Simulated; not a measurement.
## Single-point calculation, with input and output: Sr₈Ti₇PO₂₀ (charge +1) (part 1 of 2)

System: Sr₈Ti₇PO₂₀ (defect cell, 36 atoms in the cell, total charge +1).
Method: DFT PBE, scalar-relativistic, plane waves, PAW, spin-polarised.

The structure derives from a Materials Project entry. Figures and captions count atoms from 1; the log counts them from 0 in places.

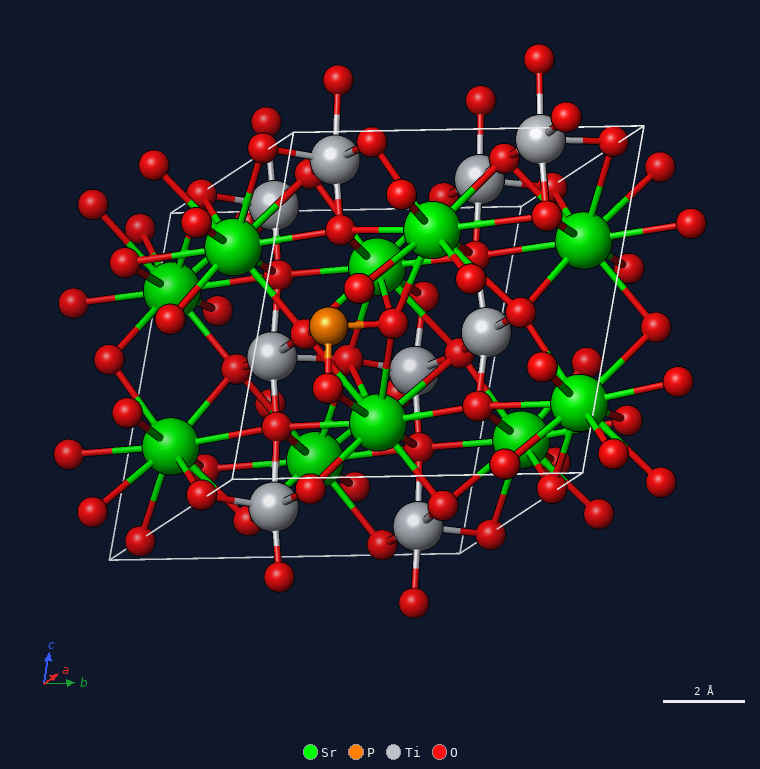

Fig. 1: The input geometry (ball-and-stick view of the cell of the calculation, seen at an oblique angle; bonded neighbours outside the cell are drawn too). An atom can appear more than once, as a periodic image.

Summary:

- outcome: converged
- electrons treated: 288
- free energy: −58017.9025 eV
- Fermi energy: 11.235 eV
- gap on the k-point mesh: none (metallic)
- net moment of the cell: −0.51 μB
- integrated absolute moment: 0.66 μB
- largest force (length of the vector): 0.618 eV/Å
- hardware: 4 threads of Arm Neoverse V1, 24 GiB of memory available, shared host
- wall time: 3.2 min (CPU time 13 min)
- peak memory: 2.7 GiB

Remarks:

The cell is charged and computed with a neutralising background, so its energy and pressure depend on the cell and aren't those of a real crystal. The k-point mesh is coarse for a cell of this size, so the results may not be converged.

The input:
```yaml
crystal:
  lattice:
    - [0.0, 0.0, -7.880074]
    - [7.81546, 0.0, -3.940037]
    - [0.0, -7.950674, -3.940037]
  atoms:
    - { symbol: Sr, position: [0.6248419902, 0.0021839241, 0.7569466555] }
    - { symbol: Sr, position: [0.1109029622, 0.0081785178, 0.7506278572] }
    - { symbol: Sr, position: [0.6282235058, 0.5046550223, 0.2411198972] }
    - { symbol: Sr, position: [0.1154636184, 0.5024846165, 0.251431406] }
    - { symbol: Sr, position: [0.8864779492, -0.0095151439, 0.2277099853] }
    - { symbol: Sr, position: [0.3744976189, 0.001960207, 0.2407410705] }
    - { symbol: Sr, position: [0.8726270276, 0.4862499272, 0.7392898216] }
    - { symbol: Sr, position: [0.3851280861, 0.4982890359, 0.7465375891] }
    - { symbol: P, position: [0.8629780792, 0.2416174585, 0.4679565301], spin: 0.2 }
    - { symbol: Ti, position: [0.3826842743, 0.244037565, 0.4923770377] }
    - { symbol: Ti, position: [0.8749039734, 0.7496901323, -0.0055843571], spin: -0.09 }
    - { symbol: Ti, position: [0.3760975437, 0.7502568215, -0.0049879836], spin: -0.09 }
    - { symbol: Ti, position: [0.617630623, 0.2518359588, 0.004673534] }
    - { symbol: Ti, position: [0.130266662, 0.2516423597, -0.013126726] }
    - { symbol: Ti, position: [0.6153604794, 0.7729222072, 0.4979080667], spin: -0.06 }
    - { symbol: Ti, position: [0.1324330802, 0.7368110122, 0.4991409335] }
    - { symbol: O, position: [0.710620939, 0.2741358816, 0.7805676583], spin: 0.2 }
    - { symbol: O, position: [0.2623545362, 0.2589184148, 0.7554222467] }
    - { symbol: O, position: [0.7489513566, 0.7440025869, 0.2550209597] }
    - { symbol: O, position: [0.2476480605, 0.7536480104, 0.2519456095] }
    - { symbol: O, position: [-0.0138032443, 0.2316463495, 0.2612520045], spin: 0.2 }
    - { symbol: O, position: [0.5084399326, 0.2541819201, 0.2603868311] }
    - { symbol: O, position: [-0.0077342997, 0.769571177, 0.7464382314] }
    - { symbol: O, position: [0.5107946876, 0.7349658259, 0.7432712614] }
    - { symbol: O, position: [0.6397223123, 0.2481844165, 0.4981655623], spin: 0.2 }
    - { symbol: O, position: [0.1697163215, 0.2140392672, 0.5067597573], spin: 0.2 }
    - { symbol: O, position: [0.6374116887, 0.7294144453, -0.0046855302] }
    - { symbol: O, position: [0.1350427681, 0.7311756961, -0.0013213442] }
    - { symbol: O, position: [0.8711474145, 0.2691978988, -0.0027625277] }
    - { symbol: O, position: [0.3481376274, 0.2697036766, 0.0275558309] }
    - { symbol: O, position: [0.860613849, 0.784911832, 0.4982195605] }
    - { symbol: O, position: [0.3537782373, 0.7881080428, 0.4995555207] }
    - { symbol: O, position: [0.741464719, 0.0006043423, 0.0150022192] }
    - { symbol: O, position: [0.2571783186, -0.0013356491, -0.0054820352] }
    - { symbol: O, position: [0.7936018082, 0.4457652891, 0.4890216587], spin: 0.2 }
    - { symbol: O, position: [0.2437327198, 0.5060953078, 0.5114739055] }
magnetization:
  spin_polarized: true
total_charge: 1
basis:
  ecutwfc: 420
  fft_grid_basis: typed
kpoints:
  mp_grid: { grid: [2, 2, 2] }
hamiltonian:
  xc: pbe
  pseudopotentials: { kind: paw }
scf:
  occupations: { method: gaussian, width: 0.05 }
output:
  forces: true
  stress: false
  eigenvalues: true
  bader: true
  write_density: true
  volumetric_format: npy
  populations: true
```

Launch command:
```bash
dft run input.yaml --threads 4 --pin off --max-ram 10240MiB --backend cpu --events-out ev --progress --plain --runs-dir out
```

What the program printed:
```
Engine: dft, aarch64-unknown-linux-gnu
Pseudopotentials: kind: paw
Pseudopotential: Sr, paw, valence charge 10, recommended cutoff 420 eV (normal), Sr.paw
Pseudopotential: P, paw, valence charge 5, recommended cutoff 420 eV (normal), P.paw
Pseudopotential: Ti, paw, valence charge 12, recommended cutoff 420 eV (normal), Ti.paw
Pseudopotential: O, paw, valence charge 6, recommended cutoff 420 eV (normal), O.paw
Functional definition: PBE
  parameter kappa = 0.804
  parameter beta = 0.06672455060314922
  exchange = pbe_x(kappa = kappa, mu = beta*pi^2/3)
  correlation = pbe_c(beta = beta)
Crystal: 36 atoms, lattice volume = 489.653 Å³
Basis set: ecut = 420 eV, 9581 PW (Γ), exchange–correlation on 108×120×120 points (8 copies of the dense FFT grid, shifted against one another)
Bands: 181, of which v1, the nominal top of the filled ones, is band 144 counted from 1 (143 counted from 0)
Symmetry: 1 space group operations
Space group: P1 (ITA 1), of the structure as read, at distance tolerance 7.9e-5 Å
Magnetic group: BNS 1.1 (UNI 1), of the structure as read, at distance tolerance 7.9e-5 Å
k-points: 8
Non-local potential: Sr, projectors of the file, l = 0: 3, l = 1: 2, l = 2: 2
Non-local potential: P, projectors of the file, l = 0: 2, l = 1: 2, l = 2: 2
Non-local potential: Ti, projectors of the file, l = 0: 3, l = 1: 2, l = 2: 3, l = 3: 1
Non-local potential: O, projectors of the file, l = 0: 2, l = 1: 2, l = 2: 1
PAW form: soft (Blöchl's): semilocal exchange-correlation on the pseudo side does not see the compensation charge
PAW one-centre angular grid: Sr, 110 points (default); XC on 64 Gauss nodes
PAW one-centre angular grid: P, 110 points (default); XC on 64 Gauss nodes
PAW one-centre angular grid: Ti, 590 points (default); XC on 64 Gauss nodes
PAW one-centre angular grid: O, 110 points (default); XC on 64 Gauss nodes
Initial density: superposition of atomic densities (chi_scale 0.1, normalization cell, long waves kept (reshape's long-wave potential 0.22 eV rms))
Starting moments: Σ|m| = 1.44 μB on 9 of 36 sites
Initial wavefunctions: pseudopotential atomic-orbital guess
Functional: x = pbe(κ = 0.804, μ = 0.2195149727645171), c = pbe(β = 0.06672455060314922)
SCF iter   1: F=—  HF=-58026.628452 eV  |F-HF|=—  |Δ(HF+E_count)|=         —  Δρ=4.50e-2 (↑4.50e-2 ↓3.87e-2)  dr2=8.51e1  dr2_m=1.31e-1  M=-0.013 μB ∫|m|=0.325 μB  β_m=0.30  ethr=3.10e-3  ⟨swp⟩=6.4  Hψ=13198  notcnv=0  defer=140
Mixer restart at iter 1: flushing history
preconditioner: auto → Kerker (q_TF=auto, 2.497 Å⁻¹)  [metal: Δε(μ)=0.016 eV  Ē_g=12.188 eV  σ=0.050 eV  W_gap=0.18  n_scr=142 (ndim 8)  ℏωp=24.7 eV  f_vac=0.000  D(μ)=9.70/eV (n_scr^D=62)]
spin=Collinear: Kerker preconditioning applied to the charge; magnetization (m = ρ↑ − ρ↓) channel mixes plain (no charge-response kernel on spin).
SCF iter   2: F=—  HF=-58015.860818 eV  |F-HF|=—  |Δ(HF+E_count)|=    1.08e1  Δρ=2.47e-2 (↑2.47e-2 ↓2.20e-2)  dr2=3.59e1  dr2_m=7.59e-2  M=-0.145 μB ∫|m|=0.387 μB  β_m=0.42  ethr=3.10e-3  ⟨swp⟩=2.6  Hψ=5282  notcnv=0  defer=460
SCF iter   3: F=—  HF=-58015.165626 eV  |F-HF|=—  |Δ(HF+E_count)|=   6.95e-1  Δρ=1.42e-2 (↑1.36e-2 ↓1.42e-2)  dr2=9.10e0  dr2_m=2.27e-2  M=0.044 μB ∫|m|=0.175 μB  β_m=0.50  ethr=3.10e-3  ⟨swp⟩=2.9  Hψ=4538  notcnv=0  defer=458
SCF iter   4: F=—  HF=-58017.659201 eV  |F-HF|=—  |Δ(HF+E_count)|=    2.49e0  Δρ=7.11e-3 (↑6.93e-3 ↓7.11e-3)  dr2=1.69e0  dr2_m=1.92e-3  M=-0.093 μB ∫|m|=0.157 μB  β_m=0.56  ethr=3.10e-3  ⟨swp⟩=2.6  Hψ=5161  notcnv=0  defer=458
SCF iter   5: F=—  HF=-58017.924331 eV  |F-HF|=—  |Δ(HF+E_count)|=   2.65e-1  Δρ=3.76e-3 (↑3.62e-3 ↓3.76e-3)  dr2=4.81e-1  dr2_m=2.01e-4  M=-0.096 μB ∫|m|=0.131 μB  β_m=0.71  ethr=5.88e-4  ⟨swp⟩=2.9  Hψ=4162  notcnv=0  defer=458
SCF iter   6: F=—  HF=-58017.921194 eV  |F-HF|=—  |Δ(HF+E_count)|=   3.14e-3  Δρ=3.19e-3 (↑3.19e-3 ↓3.15e-3)  dr2=3.44e-1  dr2_m=6.31e-4  M=-0.172 μB ∫|m|=0.200 μB  β_m=0.63  ethr=1.67e-4  ⟨swp⟩=3.0  Hψ=5327  notcnv=0  defer=459
SCF iter   7: F=—  HF=-58017.897877 eV  |F-HF|=—  |Δ(HF+E_count)|=   2.33e-2  Δρ=1.33e-3 (↑1.19e-3 ↓1.33e-3)  dr2=7.27e-2  dr2_m=5.97e-4  M=-0.209 μB ∫|m|=0.242 μB  β_m=0.69  ethr=1.19e-4  ⟨swp⟩=2.9  Hψ=5396  notcnv=0  defer=460
SCF iter   8: F=—  HF=-58017.902019 eV  |F-HF|=—  |Δ(HF+E_count)|=   4.14e-3  Δρ=8.75e-4 (↑7.01e-4 ↓8.75e-4)  dr2=2.92e-2  dr2_m=6.27e-4  M=-0.285 μB ∫|m|=0.330 μB  β_m=0.73  ethr=2.53e-5  ⟨swp⟩=2.1  Hψ=3094  notcnv=0  defer=460
SCF iter   9: F=—  HF=-58017.901270 eV  |F-HF|=—  |Δ(HF+E_count)|=   7.49e-4  Δρ=5.62e-4 (↑5.26e-4 ↓5.62e-4)  dr2=1.10e-2  dr2_m=3.10e-4  M=-0.367 μB ∫|m|=0.428 μB  β_m=0.74  ethr=1.02e-5  ⟨swp⟩=2.0  Hψ=3866  notcnv=0  defer=460
SCF iter  10: F=—  HF=-58017.900803 eV  |F-HF|=—  |Δ(HF+E_count)|=   4.67e-4  Δρ=3.96e-4 (↑3.74e-4 ↓3.96e-4)  dr2=4.15e-3  dr2_m=1.78e-4  M=-0.428 μB ∫|m|=0.502 μB  β_m=0.71  ethr=3.81e-6  ⟨swp⟩=2.0  Hψ=4363  notcnv=0  defer=460
SCF iter  11: F=—  HF=-58017.901223 eV  |F-HF|=—  |Δ(HF+E_count)|=   4.20e-4  Δρ=2.32e-4 (↑2.32e-4 ↓2.05e-4)  dr2=7.26e-4  dr2_m=1.11e-4  M=-0.467 μB ∫|m|=0.553 μB  β_m=0.83  ethr=1.44e-6  ⟨swp⟩=2.1  Hψ=3852  notcnv=0  defer=460
SCF iter  12: F=—  HF=-58017.902028 eV  |F-HF|=—  |Δ(HF+E_count)|=   8.06e-4  Δρ=1.81e-4 (↑1.81e-4 ↓1.48e-4)  dr2=4.10e-4  dr2_m=6.42e-5  M=-0.490 μB ∫|m|=0.582 μB  β_m=0.87  ethr=2.52e-7  ⟨swp⟩=3.0  Hψ=5227  notcnv=0  defer=460
SCF iter  13: F=—  HF=-58017.902454 eV  |F-HF|=—  |Δ(HF+E_count)|=   4.25e-4  Δρ=1.86e-4 (↑1.86e-4 ↓1.15e-4)  dr2=5.13e-4  dr2_m=4.67e-5  M=-0.499 μB ∫|m|=0.599 μB  β_m=0.88  ethr=1.42e-7  ⟨swp⟩=2.9  Hψ=5269  notcnv=0  defer=460
SCF iter  14: F=—  HF=-58017.902695 eV  |F-HF|=—  |Δ(HF+E_count)|=   2.42e-4  Δρ=1.59e-4 (↑1.59e-4 ↓8.22e-5)  dr2=4.01e-4  dr2_m=3.48e-5  M=-0.504 μB ∫|m|=0.609 μB  β_m=0.94  ethr=1.42e-7  ⟨swp⟩=2.8  Hψ=5024  notcnv=0  defer=460
SCF iter  15: F=—  HF=-58017.902963 eV  |F-HF|=—  |Δ(HF+E_count)|=   2.68e-4  Δρ=1.28e-4 (↑1.28e-4 ↓1.23e-4)  dr2=3.33e-4  dr2_m=1.91e-5  M=-0.507 μB ∫|m|=0.620 μB  β_m=0.83  ethr=1.39e-7  ⟨swp⟩=2.9  Hψ=5223  notcnv=0  defer=460
SCF iter  16: F=—  HF=-58017.903131 eV  |F-HF|=—  |Δ(HF+E_count)|=   1.68e-4  Δρ=9.41e-5 (↑9.41e-5 ↓8.44e-5)  dr2=2.12e-4  dr2_m=7.65e-6  M=-0.509 μB ∫|m|=0.633 μB  β_m=0.79  ethr=1.16e-7  ⟨swp⟩=3.1  Hψ=5281  notcnv=0  defer=455
SCF iter  17: F=—  HF=-58017.903180 eV  |F-HF|=—  |Δ(HF+E_count)|=   4.93e-5  Δρ=4.41e-5 (↑4.41e-5 ↓3.84e-5)  dr2=3.40e-5  dr2_m=2.28e-6  M=-0.511 μB ∫|m|=0.644 μB  β_m=0.87  ethr=7.37e-8  ⟨swp⟩=3.0  Hψ=5557  notcnv=0  defer=454
SCF iter  18: F=—  HF=-58017.902488 eV  |F-HF|=—  |Δ(HF+E_count)|=   6.92e-4  Δρ=2.63e-5 (↑2.63e-5 ↓2.38e-5)  dr2=1.37e-5  dr2_m=9.18e-7  M=-0.511 μB ∫|m|=0.645 μB  β_m=0.90  ethr=1.18e-8  ⟨swp⟩=2.7  Hψ=5636  notcnv=0  defer=454
SCF iter  19: F=—  HF=-58017.902493 eV  |F-HF|=—  |Δ(HF+E_count)|=   4.71e-6  Δρ=1.33e-5 (↑1.33e-5 ↓1.21e-5)  dr2=3.32e-6  dr2_m=2.26e-7  M=-0.511 μB ∫|m|=0.647 μB  β_m=0.92  ethr=4.77e-9  ⟨swp⟩=3.0  Hψ=4840  notcnv=0  defer=454
SCF iter  20: F=—  HF=-58017.902495 eV  |F-HF|=—  |Δ(HF+E_count)|=   2.13e-6  Δρ=7.36e-6 (↑7.36e-6 ↓6.97e-6)  dr2=1.62e-6  dr2_m=6.30e-8  M=-0.511 μB ∫|m|=0.649 μB  β_m=0.96  ethr=1.15e-9  ⟨swp⟩=3.1  Hψ=4997  notcnv=0  defer=454
SCF iter  21: F=—  HF=-58017.902495 eV  |F-HF|=—  |Δ(HF+E_count)|=   2.53e-7  Δρ=5.77e-6 (↑5.69e-6 ↓5.77e-6)  dr2=8.73e-7  dr2_m=1.05e-8  M=-0.511 μB ∫|m|=0.650 μB  β_m=0.85  ethr=5.63e-10  ⟨swp⟩=3.0  Hψ=5240  notcnv=0  defer=454
SCF iter  22: F=—  HF=-58017.902495 eV  |F-HF|=—  |Δ(HF+E_count)|=   8.53e-8  Δρ=2.45e-6 (↑2.45e-6 ↓2.44e-6)  dr2=1.66e-7  dr2_m=4.47e-9  M=-0.511 μB ∫|m|=0.650 μB  β_m=0.85  ethr=3.03e-10  ⟨swp⟩=2.0  Hψ=4965  notcnv=0  defer=454
SCF iter  23: F=—  HF=-58017.902495 eV  |F-HF|=—  |Δ(HF+E_count)|=   3.13e-8  Δρ=1.68e-6 (↑1.49e-6 ↓1.68e-6)  dr2=6.52e-8  dr2_m=2.07e-9  M=-0.511 μB ∫|m|=0.651 μB  β_m=0.85  ethr=5.76e-11  ⟨swp⟩=2.3  Hψ=5173  notcnv=0  defer=454
SCF iter  24: F=—  HF=-58017.902495 eV  |F-HF|=—  |Δ(HF+E_count)|=   2.38e-9  Δρ=1.17e-6 (↑1.17e-6 ↓9.71e-7)  dr2=3.62e-8  dr2_m=9.24e-10  M=-0.511 μB ∫|m|=0.651 μB  β_m=0.83  ethr=2.26e-11  ⟨swp⟩=16.8  Hψ=20927  notcnv=0
SCF iter  25: F=—  HF=-58017.902495 eV  |F-HF|=—  |Δ(HF+E_count)|=   1.83e-9  Δρ=6.88e-7 (↑5.88e-7 ↓6.88e-7)  dr2=1.41e-8  dr2_m=3.49e-10  M=-0.511 μB ∫|m|=0.651 μB  β_m=0.83  ethr=1.26e-11  ⟨swp⟩=3.8  Hψ=7422  notcnv=0
SCF iter  26: F=-58017.902495 eV  HF=-58017.902495 eV  |F-HF|=4.09e-9  |Δ(HF+E_count)|=  2.91e-10  Δρ=4.49e-7 (↑4.49e-7 ↓4.12e-7)  dr2=5.33e-9  dr2_m=1.77e-10  M=-0.511 μB ∫|m|=0.651 μB  ethr=4.88e-12  ⟨swp⟩=3.0  Hψ=5427  notcnv=0
SCF 1 converged in 26 iterations: F = -58017.902495 eV  dr2 = 5.33e-9
  greatest PAW one-centre occupation: 0.999 electrons in one spin orbital (limit 2), on the Ti atom at site 15 (counted from 0), in its partial waves of l = 0
```

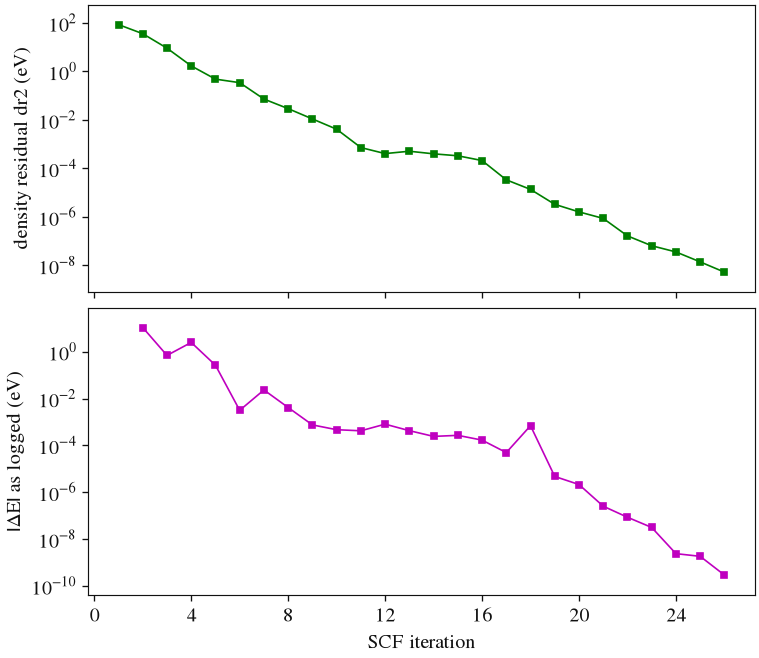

Fig. 2: Convergence of the self-consistent field: density residual dr2 and size of the energy change against the SCF iteration. The residual falls almost steadily, with no more than small rises.

```
SCF converged after 26 iterations
Magnetization: -0.5113 μB (143.7444 up, 144.2556 down)
Absolute magnetization: 0.6551 μB (∫|ρ↑−ρ↓|, with the PAW one-centre terms)
Spin contamination: 0.0215 ħ² per cell (⟨S²⟩ above its minimum at these occupations)
Per-site moments (μB) at R_I (Å): [(-0.0004319927362777555, 1.0964751696955337), (-0.0003285322629518827, 1.0473237599791796), (-0.005249655769863759, 1.0839500260454829), (-0.004173164283492275, 1.0499930420098686), (-0.00033554606417398816, 1.062416387348967), (-0.0003334864387536148, 1.0935487783262987), (-0.0015937506647152224, 1.0643232056652132), (-0.0015362677258436341, 1.0467592250526077), (8.594829234180495e-5, 0.6735914630323784), (-0.003429081225817078, 0.7256602079131056), (-0.050393154836222254, 0.8061284079635915), (-0.07012083125372985, 0.8010044088442395), (-0.06573772721435611, 0.7389449309461431), (-0.03473662695303216, 0.7622189984143389), (-0.0035770524667389563, 0.8020581695380758), (0.0010800130545849857, 0.7449296012272055), (0.003661709500491696, 0.7389449309461431), (0.002073001770622099, 0.7622189984143389), (0.0010069173611342132, 0.8020581695380758), (-0.001460991010587885, 0.8125300076711198), (-0.00034719067030686474, 0.6804023823185242), (-0.0008911300467874629, 0.7630746462007103), (0.0017705567470307337, 0.8158726615294771), (0.0012908888817421244, 0.8139615767712909), (9.169184849908397e-5, 0.6735914630323784), (0.00030558031668056205, 0.7256602079131056), (0.0032526751013485745, 0.8061284079635915), (0.0037005182685591344, 0.8110342109214124), (0.0039046704915919224, 0.7996280940243431), (0.00420176139602699, 0.8152732133482233), (0.00014714573865864011, 0.8181104103545674), (0.0001681612951911096, 0.8203768627820212), (-0.0010363012415656693, 0.810722523250572), (-0.0016921664559508096, 0.8010044088442395), (-0.0010122321610448112, 0.676518510424904), (-0.001311588871693632, 0.7449296012272055)]
Free energy (F): -58017.902495 eV
Harris-Foulkes:  -58017.902495 eV  (|F-HF|=4.09e-9)
Internal energy: -58017.896264 eV  (E = F + TS)
E sigma→0 (E₀):  -58017.899380 eV
Entropy (-TS):   -0.006231 eV (-0.173 meV/atom)
Fermi energy:    11.235384 eV
--- Per-component energies (eV) ---
  E_band       = -1786.744868
  E_kinetic    = 7447.845227
  E_local      = -18588.379562  (includes V_loc(G=0)·N_el)
  E_nonlocal   = 2634.670850
  E_hartree    = 6524.563382
  E_xc         = -3618.670106
  E_vxc        = -4110.931419  (∫ρ·V_xc dr)
  E_paw        = -32605.383370  (= ΣΔE_a)
  E_vpaw       = -2219.126492  (= ΣTr[D̂ρ^β])
  E_aug_tail   = 0.049695  (compensation charges beyond the density's cutoff)
  E_ewald      = -19812.592380
  E_smearing   = -0.006231  (= −TS)
  E_closure    = -0.000000  (closes the sum)
  E_deformation_potential = 18.937331  (in the stress; not in F)
  Σ components = -58017.902495   (vs F -58017.902495, Δ=0.00e0)
```
